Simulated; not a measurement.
# Band structure of Zn₂SeS

Zn₂SeS in the trigonal space group R3m, a = 3.860 Å and c = 18.936 Å. The bands below were taken from an r²SCAN calculation by the program (a plane-wave cutoff of 500 eV and 9 × 9 × 9 k-points). Dots are the computed points. Zero is the top of the valence band.

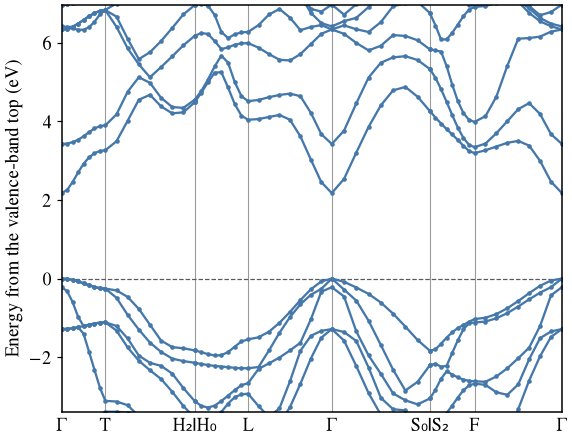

## Read from the plot

1. Where on the path is the highest filled state?
2. Where is the bottom of the conduction band?
3. Is the gap on this path direct, and how large is it?

## Answers

1. At Γ.
2. At Γ.
3. Direct, 2.17 eV.

The run leaves out spin–orbit coupling, which splits some of these bands by up to a few tenths of an eV. The run says nothing on whether this crystal structure is the stable one.

Wall times of the underlying runs (r2SCAN+D4, Zn2SeS, 4 atoms, k-mesh 9×9×9, cutoff 500 eV), all on 2 threads of Intel Xeon Platinum 8488C (Sapphire Rapids), shared host:

| run | dense mesh | wall time |
| --- | --- | --- |
| SCF | – | 17 s |
| SCF, dense-mesh levels and bands, from a saved state | 18×18×18 | 79 s |
